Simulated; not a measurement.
# Relaxation around Ag on the Al site in AlN

Ag on the Al site in AlN, a crystal with space group P6₃mc: charge state −1, in a supercell of 72 atoms whose total spin moment was set to 1 μB. The atoms were relaxed with r²SCAN.

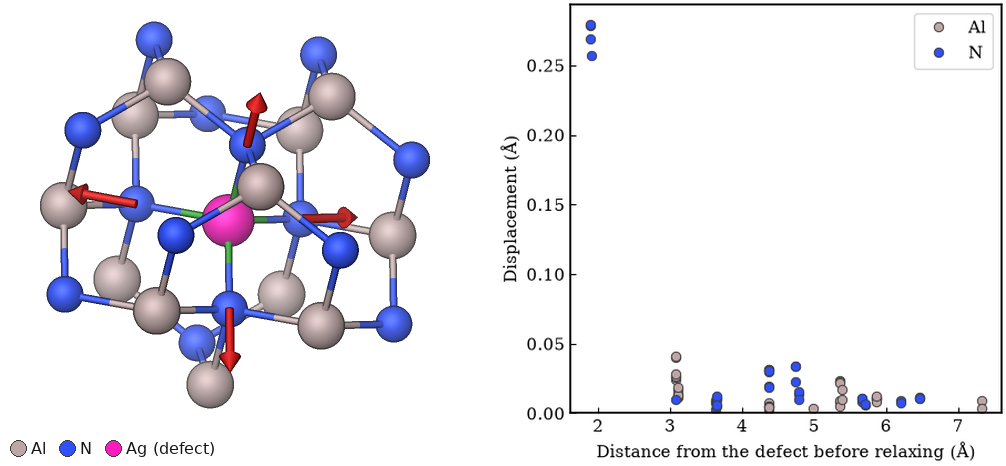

Left: the surroundings of the defect before relaxing, with arrows 5 times as long as the displacements. Right: how far each other atom moves.

The nearest neighbours of the Ag atom are four N. Their distance from it grows from 1.89 to 2.16 Å on average. The largest displacement of another atom is 0.28 Å; beyond 4.7 Å, half the shortest distance between a defect and its periodic image, no atom moves by more than 0.04 Å.

Measured cost: 4.8 min on 4 threads of Arm Neoverse V1, shared host (relaxation of atoms, r2SCAN, spin-polarised, Al35AgN36, 72 atoms, charge -1, k-mesh 1×1×1, cutoff 500 eV).
